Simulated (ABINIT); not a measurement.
**SnSe2 (P-3m1): G0W0 with and without spin-orbit coupling**

Wanted: the effect of spin-orbit coupling on the quasiparticle gap of SnSe2 (P-3m1).

Main program and level: ABINIT 10.8.3; PBE and many-body steps on it, plane waves.

**Experimental background.**

- Gap 1.21 ± 0.04 eV: quasiparticle gap from STS band edges on large flat area; scanning tunneling spectroscopy, log dI/dV edge fit; 77.6 K; bulk crystal (n-type SnSe2 region of partially converted crystal) (“Lateral heterostructures formed by thermally converting n-type SnSe2 to p-type SnSe”, 2018, arxiv:1804.01202).

- Gap 1 eV: indirect gap from optical absorption (approximate); optical absorption; bulk crystal (quoted in “Lateral heterostructures formed by thermally converting n-type SnSe2 to p-type SnSe”, 2018, arxiv:1804.01202).

- Gap 1.207 eV: direct band-edge excitonic transition; piezoreflectance; 300 K; bulk crystal (CVT-grown single crystal) (“Temperature Dependent Excitonic Transition Energy and Enhanced Electron-Phonon Coupling in Layered Ternary SnS2-xSex Semiconductors with Fully Tunable Stoichiometry”, 2021, pmc:8069899).

**1. Set-up**

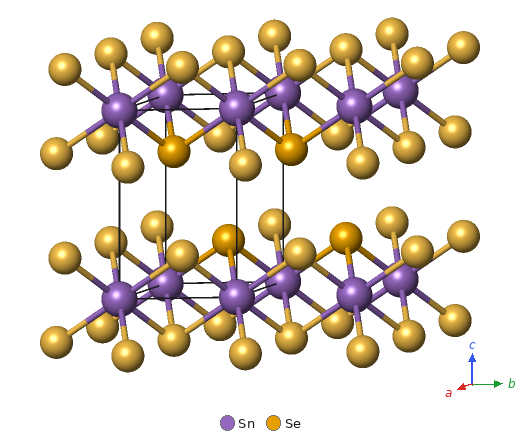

The cell as given, slightly off an axis (tin purple, selenium orange). 1×2×1 cells are drawn. Some periodic images of atoms are drawn too.

Coordinates:

```cif
data_structure
_symmetry_space_group_name_H-M 'P-3m1'
_symmetry_Int_Tables_number 164
_cell_length_a 3.8110
_cell_length_b 3.8110
_cell_length_c 6.1360
_cell_angle_alpha 90.000
_cell_angle_beta 90.000
_cell_angle_gamma 120.000
_cell_volume 77.18
loop_
_atom_site_label
_atom_site_type_symbol
_atom_site_symmetry_multiplicity
_atom_site_Wyckoff_symbol
_atom_site_fract_x
_atom_site_fract_y
_atom_site_fract_z
_atom_site_occupancy
Sn1 Sn 1 a 0.00000 0.00000 0.00000 1
Se1 Se 2 d 0.33333 0.66667 0.24900 1
```

The cell and positions come from the Crystallography Open Database and are kept as given unless a step says otherwise.

**2. Empty states on the mesh, 3×3×2 mesh, 114 bands**

This step: ABINIT 10.8.3; DFT, PBE, plane waves, norm-conserving pseudopotentials.

The sums over transitions need many empty states on a uniform mesh; this step solves for them.

Input file run.abi:

```
acell 3*1.0 Angstrom
rprim 
  3.810999999987 0.000000000003 0.000000000000
  -1.905499999996 3.300422813810 0.000000000000
  0.000000000000 0.000000000000 6.136000000000
ntypat 2
znucl 50 34
natom 3
typat 1 2 2
xred 
  0.000000000000 0.000000000000 0.000000000000
  0.333333333333 0.666666666667 0.249000000000
  0.666666666667 0.333333333333 0.751000000000
pp_dirpath "pseudos"
pseudos "Sn.upf, Se.upf"
ecut 48
ngkpt 3 3 2
nshiftk 1
shiftk 0 0 0
kptopt 1
chksymbreak 0
iscf -2
irdden 1
istwfk *1
nband 114
nbdbuf 10
tolwfr 1e-09
nstep 60
prtvol 0
indata_prefix "in"
outdata_prefix "out"
tmpdata_prefix "tmp"
```

On the command line:

```
$ OMP_NUM_THREADS=1 mpirun -n 8 abinit run.abi > log
```

Numbers of over 12 decimals in the logs are rounded to 6 here.

The log of the run:

```text
.Version 10.8.3 of ABINIT. v10.8.2 released Aug 2026.

 Symmetries : space group P-3 m 1 (#164); Bravais hP (primitive hexag.)
[... echo of the input left out ...]
== DATASET  1 ==================================================================
-   mpi_nproc: 8, omp_nthreads: 1 (-1 if OMP is not activated)
-    --> not optimal distribution: autoparal keyword recommended in input file <--

--- !DatasetInfo
iteration_state: {dtset: 1, }
dimensions: {natom: 3, nkpt: 6, mband: 114, nsppol: 1, nspinor: 1, nspden: 1, mpw: 8305, }
cutoff_energies: {ecut:  48.0, pawecutdg:  -1.0, }
[...]
1.83009    1.85935    1.85935    1.86893    1.87500    1.88711    1.88711    1.90494
   1.92528    1.92528    1.95363    1.97037    1.97037    1.97196    1.98119    1.98119
   2.07741    2.08130
 prteigrs : prtvol=0 or 1, do not print more k-points.

== END DATASET(S) ==============================================================
================================================================================

 -outvars: echo values of variables after computation  --------
            nband         114
             nkpt           6
          spgroup         164
 [... the other variables as echoed above ...]

 Calculation completed.
```

Elapsed: 24 s, on 8 MPI ranks of Intel Xeon 6975P-C (Granite Rapids), shared host; peak memory 0.81 GiB; 3.2 min of CPU time.

This step gave:

* gap: 1.100 eV
* k of the valence top: 0, 0, 0
* k of the conduction bottom: 0, 0, 0
* least direct gap: 1.100 eV
* k points computed: 6
* lowest point of the top converged band, above the valence top: 46.20 eV

On this mesh the gap is 1.100 eV.

The density comes from a self-consistent run that is not shown.

**3. Screening, 3×3×2 mesh, 104 bands, screening to 119.7 eV**

The RPA dielectric matrix is built and inverted for each q.

This step: RPA screening on PBE, plane waves, norm-conserving pseudopotentials.

Edit run.abi of step 2 so:

```diff
@@ -21,10 +21,11 @@
 chksymbreak 0
-iscf -2
-irdden 1
 istwfk *1
-nband 114
-nbdbuf 10
-tolwfr 1e-09
-nstep 60
-prtvol 0
+occopt 1
+irdwfk 1
+optdriver 3
+nband 104
+ecuteps 4.4
+inclvkb 0
+awtr 1
+symchi 1
 indata_prefix "in"
```

The log of the run:

```text
.Version 10.8.3 of ABINIT. v10.8.2 released Aug 2026.

 Symmetries : space group P-3 m 1 (#164); Bravais hP (primitive hexag.)
[... echo of the input left out ...]
== DATASET  1 ==================================================================
-   mpi_nproc: 8, omp_nthreads: 1 (-1 if OMP is not activated)

--- !DatasetInfo
iteration_state: {dtset: 1, }
dimensions: {natom: 3, nkpt: 6, mband: 104, nsppol: 1, nspinor: 1, nspden: 1, mpw: 8305, }
cutoff_energies: {ecut:  48.0, pawecutdg:  -1.0, }
electrons: {nelect:   7.00000000E+01, charge:   0.00000000E+00, occopt:   1.00000000E+00, tsmear:   1.00000000E-02, }

 SCREENING: Calculation of the susceptibility and dielectric matrices

 Based on a program developped by R.W. Godby, V. Olevano, G. Onida, and L. Reining.
 Incorporated in ABINIT by V. Olevano, G.-M. Rignanese, and M. Torrent.
.Using double precision arithmetic ; gwpc =  8

[... cell and pseudopotentials left out ...]
--------------------------------------------------------------------------------

 ==== K-mesh for the wavefunctions ====
 Number of points in the irreducible wedge :     6
[... list of points left out ...]
 Together with 12 symmetry operations and time-reversal symmetry
 yields    18 points in the full Brillouin Zone.

 ==== Q-mesh for the screening function ====
 Number of points in the irreducible wedge :     6
[... list of points left out ...]
 Together with 12 symmetry operations and time-reversal symmetry
 yields    18 points in the full Brillouin Zone.

 setmesh: FFT mesh size selected  =    25x   25x   48
          total number of points  =        30000

 vcoul_init : cutoff-mode = AUXILIARY_FUNCTION
 q-points for optical limit:   1
     1)      0.000010    0.000020    0.000030

- screening: taking advantage of time-reversal symmetry
- Maximum band index for partially occupied states nbvw = 35
- Remaining bands to be divided among processors   nbcw = 69
- Number of bands treated by each node ~8

 Number of electrons calculated from density =   70.0000; Expected =   70.0000
 average of density, n =  0.134403
 r_s =    1.2111
 omega_plasma =   35.3638 [eV]

 calculating chi0 at frequencies [eV] :
  1    0.000000E+00    0.000000E+00
  2    0.000000E+00    3.536384E+01

--------------------------------------------------------------------------------
  q-point number  1        q = ( 0.000000, 0.000000, 0.000000) [r.l.u.]
--------------------------------------------------------------------------------
[... chi0 elements left out ...]
 For q-point:  0.000010 0.000020 0.000030
  dielectric constant =  22.6852
  dielectric constant without local fields =  25.9938

  Average fulfillment of the sum rule on Im[epsilon] for q-point    1 :     30.59  [%]
[... wings left out ...]
  q-point number  2        q = ( 0.333333, 0.000000, 0.000000) [r.l.u.]
--------------------------------------------------------------------------------
[... chi0 elements left out ...]
  Average fulfillment of the sum rule on Im[epsilon] for q-point    2 :     33.45  [%]

 [... 4 further q-points ...]
```

Wall time 14 s (8 MPI ranks); peak memory 1.9 GiB.

Numbers from this step:

```yaml
eps_infinity_with_local_fields_on_this_mesh_along_the_program_s_q_direction: 22.69
the_same_without_local_fields: 25.99
plasma_frequency: 35.36 eV
plane_waves_in_the_screening_matrix: 245
```

Local fields lower ε∞ by 13 %. On a Γ-centred mesh this coarse the value itself is usually too large, while a short band sum pulls it down.

**4. Scalar-relativistic**

The self-energy is evaluated for the states that the input lists, and the levels follow from it, in one-shot runs by the linearised quasiparticle equation.

This step: G0W0 on PBE, plane waves, norm-conserving pseudopotentials.

Edit run.abi of step 3 so:

```diff
@@ -24,8 +24,15 @@
 irdwfk 1
-optdriver 3
+optdriver 4
 nband 104
+gwcalctyp 0
+ecutsigx 48
+symsigma 1
+nkptgw 1
+kptgw 
+  0.0000000000 0.0000000000 0.0000000000
+bdgw 
+  33 37
 ecuteps 4.4
-inclvkb 0
-awtr 1
-symchi 1
+irdscr 1
+ppmodel 1
 indata_prefix "in"
```

The log of the run:

```text
.Version 10.8.3 of ABINIT. v10.8.2 released Aug 2026.

 Symmetries : space group P-3 m 1 (#164); Bravais hP (primitive hexag.)
[... echo of the input left out ...]
== DATASET  1 ==================================================================
-   mpi_nproc: 8, omp_nthreads: 1 (-1 if OMP is not activated)

--- !DatasetInfo
iteration_state: {dtset: 1, }
dimensions: {natom: 3, nkpt: 6, mband: 104, nsppol: 1, nspinor: 1, nspden: 1, mpw: 8305, }
cutoff_energies: {ecut:  48.0, pawecutdg:  -1.0, }
electrons: {nelect:   7.00000000E+01, charge:   0.00000000E+00, occopt:   1.00000000E+00, tsmear:   1.00000000E-02, }

 SIGMA: Calculation of the GW corrections

 Based on a program developped by R.W. Godby, V. Olevano, G. Onida, and L. Reining.
 Incorporated in ABINIT by V. Olevano, G.-M. Rignanese, and M. Torrent.
.Using double precision arithmetic ; gwpc =  8

[... cell and pseudopotentials left out ...]
--------------------------------------------------------------------------------

 ==== K-mesh for the wavefunctions ====
 Number of points in the irreducible wedge :     6
[... list of points left out ...]
 Together with 12 symmetry operations and time-reversal symmetry
 yields    18 points in the full Brillouin Zone.

 ==== Q-mesh for screening function ====
 Number of points in the irreducible wedge :     6
[... list of points left out ...]
 Together with 12 symmetry operations and time-reversal symmetry
 yields    18 points in the full Brillouin Zone.

 vcoul_init : cutoff-mode = AUXILIARY_FUNCTION
 q-points for optical limit:   1
     1)      0.000010    0.000020    0.000030
 setmesh: FFT mesh size selected  =    40x   40x   75
          total number of points  =       120000

 Number of electrons calculated from density =   70.0000; Expected =   70.0000
 average of density, n =  0.134403
 r_s =    1.2111
 omega_plasma =   35.3638 [eV]

 === KS Band Gaps ===
  >>>> For spin  1
   Minimum direct gap =   1.0998 [eV], located at k-point      :   0.0000  0.0000  0.0000
   Fundamental gap    =   1.0998 [eV], Top of valence bands at :   0.0000  0.0000  0.0000
                                       Bottom of conduction at :   0.0000  0.0000  0.0000
 SIGMA fundamental parameters:
 PLASMON POLE MODEL  1
 number of plane-waves for SigmaX                 8305
 number of plane-waves for SigmaC and W            245
 number of plane-waves for wavefunctions          8305
 number of bands                                   104
 number of independent spin polarizations            1
 number of spinorial components                      1
 number of k-points in IBZ                           6
 number of q-points in IBZ                           6
 number of symmetry operations                      12
 number of k-points in BZ                           18
 number of q-points in BZ                           18
 number of frequencies for dSigma/dE                 9
 frequency step for dSigma/dE [eV]                0.25
 number of omega for Sigma on real axis              0
 max omega for Sigma on real axis  [eV]           0.00
 zcut for avoiding poles [eV]                     0.10

 EPSILON^-1 parameters (SCR file):
 dimension of the eps^-1 matrix on file            245
 dimension of the eps^-1 matrix used               245
 number of plane-waves for wavefunctions          8305
 number of bands                                   104
 number of q-points in IBZ                           6
 number of frequencies                               2
 number of real frequencies                          1
 number of imag frequencies                          1

 matrix elements of self-energy operator (all in [eV])

 Perturbative Calculation

--- !SelfEnergy_ee
iteration_state: {dtset: 1, }
kpoint     : [   0.000,    0.000,    0.000, ]
spin       : 1
KS_gap     :    1.100
QP_gap     :    1.651
Delta_QP_KS:    0.551
data: !SigmaeeData |
     Band     E0 <VxcDFT>   SigX SigC(E0)      Z dSigC/dE  Sig(E)    E-E0       E
       33   5.249 -14.622 -16.811   2.235   0.792  -0.263 -14.586   0.036   5.285
       34   5.249 -14.622 -16.811   2.235   0.792  -0.263 -14.586   0.036   5.285
       35   5.637 -14.683 -16.739   2.122   0.794  -0.259 -14.630   0.053   5.689
       36   6.737 -13.871 -10.050  -3.078   0.812  -0.231 -13.267   0.604   7.341
       37   8.603 -11.502  -7.047  -3.926   0.817  -0.224 -11.070   0.432   9.035

== END DATASET(S) ==============================================================
================================================================================

 -outvars: echo values of variables after computation  --------
           etotal      0.0000000000E+00
            nband         104
             nkpt           6
          spgroup         164
 [... the other variables as echoed above ...]

 Calculation completed.
```

The job ended after 4.5 s (8 MPI ranks; peak memory 1.6 GiB; 34 s of CPU time).

This step gave:

```
G0W0 gap on the points computed              : 1.652 eV
starting gap on the mesh                     : 1.100 eV
k of the valence top                         : 0, 0, 0
k of the conduction bottom                   : 0, 0, 0
Z at the valence top                         : 0.794
Z at the conduction bottom                   : 0.812
least direct G0W0 gap on the computed points : 1.652 eV
```

The gap on the mesh goes from 1.10 eV to 1.65 eV, a correction of +0.55 eV.

**5. Empty states on the mesh, 3×3×2 mesh, 228 bands**

This step: DFT, PBE with spin-orbit coupling, plane waves, norm-conserving pseudopotentials.

Edit run.abi of step 4 so:

```diff
@@ -16,2 +16,3 @@
 ecut 48
+nspinor 2
 ngkpt 3 3 2
@@ -21,18 +22,10 @@
 chksymbreak 0
+iscf -2
+irdden 1
 istwfk *1
-occopt 1
-irdwfk 1
-optdriver 4
-nband 104
-gwcalctyp 0
-ecutsigx 48
-symsigma 1
-nkptgw 1
-kptgw 
-  0.0000000000 0.0000000000 0.0000000000
-bdgw 
-  33 37
-ecuteps 4.4
-irdscr 1
-ppmodel 1
+nband 228
+nbdbuf 20
+tolwfr 1e-09
+nstep 60
+prtvol 0
 indata_prefix "in"
```

The log of the run:

```text
.Version 10.8.3 of ABINIT. v10.8.2 released Aug 2026.

 Symmetries : space group P-3 m 1 (#164); Bravais hP (primitive hexag.)
[... echo of the input left out ...]
== DATASET  1 ==================================================================
-   mpi_nproc: 8, omp_nthreads: 1 (-1 if OMP is not activated)
-    --> not optimal distribution: autoparal keyword recommended in input file <--

--- !DatasetInfo
iteration_state: {dtset: 1, }
dimensions: {natom: 3, nkpt: 6, mband: 228, nsppol: 1, nspinor: 2, nspden: 1, mpw: 8305, }
cutoff_energies: {ecut:  48.0, pawecutdg:  -1.0, }
[...]
1.92517    1.92517    1.92558    1.92558    1.95357    1.95357    1.97000    1.97000
   1.97107    1.97107    1.97199    1.97199    1.97709    1.97709    1.98581    1.98581
   2.07759    2.07829    2.08018    2.08239
 prteigrs : prtvol=0 or 1, do not print more k-points.

== END DATASET(S) ==============================================================
================================================================================

 -outvars: echo values of variables after computation  --------
            nband         228
             nkpt           6
          spgroup         164
 [... the other variables as echoed above ...]

 Calculation completed.
```

The job ended after 3 min (8 MPI ranks; peak memory 1.1 GiB; 24 min of CPU time).

Numbers from this step:

```yaml
gap: 1.056 eV
k_of_the_valence_top: 0, 0, 0
k_of_the_conduction_bottom: 0, 0, 0
least_direct_gap: 1.056 eV
k_points_computed: 6
lowest_point_of_the_top_converged_band_above_the_valence_top: 46.14 eV
```

On this mesh the gap is 1.056 eV.

The density comes from a self-consistent run that is not shown, made with spin-orbit coupling and fully relativistic files.

**6. Screening, 3×3×2 mesh, 208 bands, screening to 119.7 eV**

This step: RPA screening on PBE with spin-orbit coupling, plane waves, norm-conserving pseudopotentials.

Edit run.abi of step 5 so:

```diff
@@ -22,10 +22,11 @@
 chksymbreak 0
-iscf -2
-irdden 1
 istwfk *1
-nband 228
-nbdbuf 20
-tolwfr 1e-09
-nstep 60
-prtvol 0
+occopt 1
+irdwfk 1
+optdriver 3
+nband 208
+ecuteps 4.4
+inclvkb 0
+awtr 1
+symchi 1
 indata_prefix "in"
```

The log of the run:

```text
.Version 10.8.3 of ABINIT. v10.8.2 released Aug 2026.

 Symmetries : space group P-3 m 1 (#164); Bravais hP (primitive hexag.)
[... echo of the input left out ...]
== DATASET  1 ==================================================================
-   mpi_nproc: 8, omp_nthreads: 1 (-1 if OMP is not activated)

--- !DatasetInfo
iteration_state: {dtset: 1, }
dimensions: {natom: 3, nkpt: 6, mband: 208, nsppol: 1, nspinor: 2, nspden: 1, mpw: 8305, }
cutoff_energies: {ecut:  48.0, pawecutdg:  -1.0, }
electrons: {nelect:   7.00000000E+01, charge:   0.00000000E+00, occopt:   1.00000000E+00, tsmear:   1.00000000E-02, }

 SCREENING: Calculation of the susceptibility and dielectric matrices

 Based on a program developped by R.W. Godby, V. Olevano, G. Onida, and L. Reining.
 Incorporated in ABINIT by V. Olevano, G.-M. Rignanese, and M. Torrent.
.Using double precision arithmetic ; gwpc =  8

[... cell and pseudopotentials left out ...]
--------------------------------------------------------------------------------

 ==== K-mesh for the wavefunctions ====
 Number of points in the irreducible wedge :     6
[... list of points left out ...]
 Together with 12 symmetry operations and time-reversal symmetry
 yields    18 points in the full Brillouin Zone.

 ==== Q-mesh for the screening function ====
 Number of points in the irreducible wedge :     6
[... list of points left out ...]
 Together with 12 symmetry operations and time-reversal symmetry
 yields    18 points in the full Brillouin Zone.

 setmesh: FFT mesh size selected  =    25x   25x   48
          total number of points  =        30000

 vcoul_init : cutoff-mode = AUXILIARY_FUNCTION
 q-points for optical limit:   1
     1)      0.000010    0.000020    0.000030

- screening: taking advantage of time-reversal symmetry
- Maximum band index for partially occupied states nbvw = 70
- Remaining bands to be divided among processors   nbcw = 138
- Number of bands treated by each node ~17

 Number of electrons calculated from density =   70.0000; Expected =   70.0000
 average of density, n =  0.134403
 r_s =    1.2111
 omega_plasma =   35.3638 [eV]

 calculating chi0 at frequencies [eV] :
  1    0.000000E+00    0.000000E+00
  2    0.000000E+00    3.536384E+01

--------------------------------------------------------------------------------
  q-point number  1        q = ( 0.000000, 0.000000, 0.000000) [r.l.u.]
--------------------------------------------------------------------------------
[... chi0 elements left out ...]
 For q-point:  0.000010 0.000020 0.000030
  dielectric constant =  23.5819
  dielectric constant without local fields =  26.9560

  Average fulfillment of the sum rule on Im[epsilon] for q-point    1 :     30.61  [%]
[... wings left out ...]
  q-point number  2        q = ( 0.333333, 0.000000, 0.000000) [r.l.u.]
--------------------------------------------------------------------------------
[... chi0 elements left out ...]
  Average fulfillment of the sum rule on Im[epsilon] for q-point    2 :     33.47  [%]

 [... 4 further q-points ...]
```

Wall time 86 s (8 MPI ranks); peak memory 5.5 GiB; 11 min of CPU time.

Numbers from this step:

| Property | Result |
| --- | --- |
| ε∞ with local fields, on this mesh, along the program's q direction | 23.58 |
| the same without local fields | 26.96 |
| plasma frequency | 35.36 eV |
| plane waves in the screening matrix | 245 |

(Part 1 of 2 ends here.)

[Paths, hosts, dates, memory and timing lines, banners, echoed tables and standing remarks are left out of the program output.]

[Logs are printed without paths, hosts, clocks, repeated set-up lines and the standing remarks that a program may print on its own settings, such as how far it seeks lower states.]

[Runs of the session that timed out or met a known fault of the program may be left out.]

[Hosts, paths, dates, database ids (printed as entryN), source tags and the programs' standing remarks are cut or masked in the printed files.]

[G0W0 gaps are taken among the corrected bands and points alone; a level outside them can change the order at an edge.]

[Where the unnamed code stands beside ABINIT at settings called matched, ABINIT's density can come from a denser mesh and the files from another edition; pairs whose starting gaps differed by over 0.03 eV were left out, so agreement reads better than it is.]
